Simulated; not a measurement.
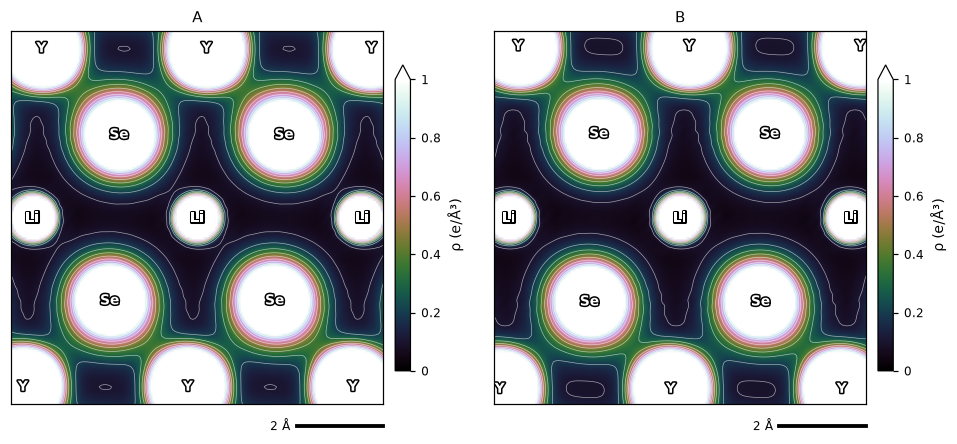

LiYSe$_{2}$. The valence electron density of two cells that differ in size and shape, on the (110) plane of each (indices in the axes of the calculation cell), at one length scale and on one colour scale: B has 22.2 Å³ an atom and A 20.7.

Method: DFT LDA, scalar-relativistic, plane waves, PAW.

Core electrons are frozen (PAW), and the valence fields are smoothed inside the atomic spheres.

The larger cell:

```xyz
4
Lattice="4.2480 0.0000 0.0000 -2.1240 1.1060 6.2888 2.1240 -3.3179 0.0000" Properties=species:S:1:pos:R:3 pbc="T T T"
Li    2.1240   -1.1060    3.1444
Y     0.0000    0.0000    0.0000
Se    4.2480   -2.2119    1.6207
Se    0.0000    0.0000    4.6681
```

The smaller cell: a = 4.109 Å, b = 6.701 Å, c = 3.801 Å, α = 107.43°, β = 57.28°, γ = 107.85°.

### What does the compression do to the bonding and the properties?

From the larger cell to the smaller, Li–Se goes from 2.69 to 2.62 Å, and the density at its midpoint from 0.22 to 0.24 e/Å³; Y–Se goes from 2.74 to 2.68 Å, and the density at its midpoint from 0.33 to 0.37 e/Å³; the pressure goes from −1.7 to 3.3 GPa; the Kohn–Sham gap goes from 1.1 eV to 0.92 eV.

Cost: of two timed runs behind this (LDA single point; inputs of 4 atoms), the shorter needed 44 s of wall time and the longer 56 s, on one thread of Arm Neoverse V1. Launch command: `dft run input.yaml --threads 1 --pin off --max-ram 2048MiB --backend cpu --events-out ev --progress --plain --runs-dir out`. The hosts were shared, so the times are rough. The program was a development build.
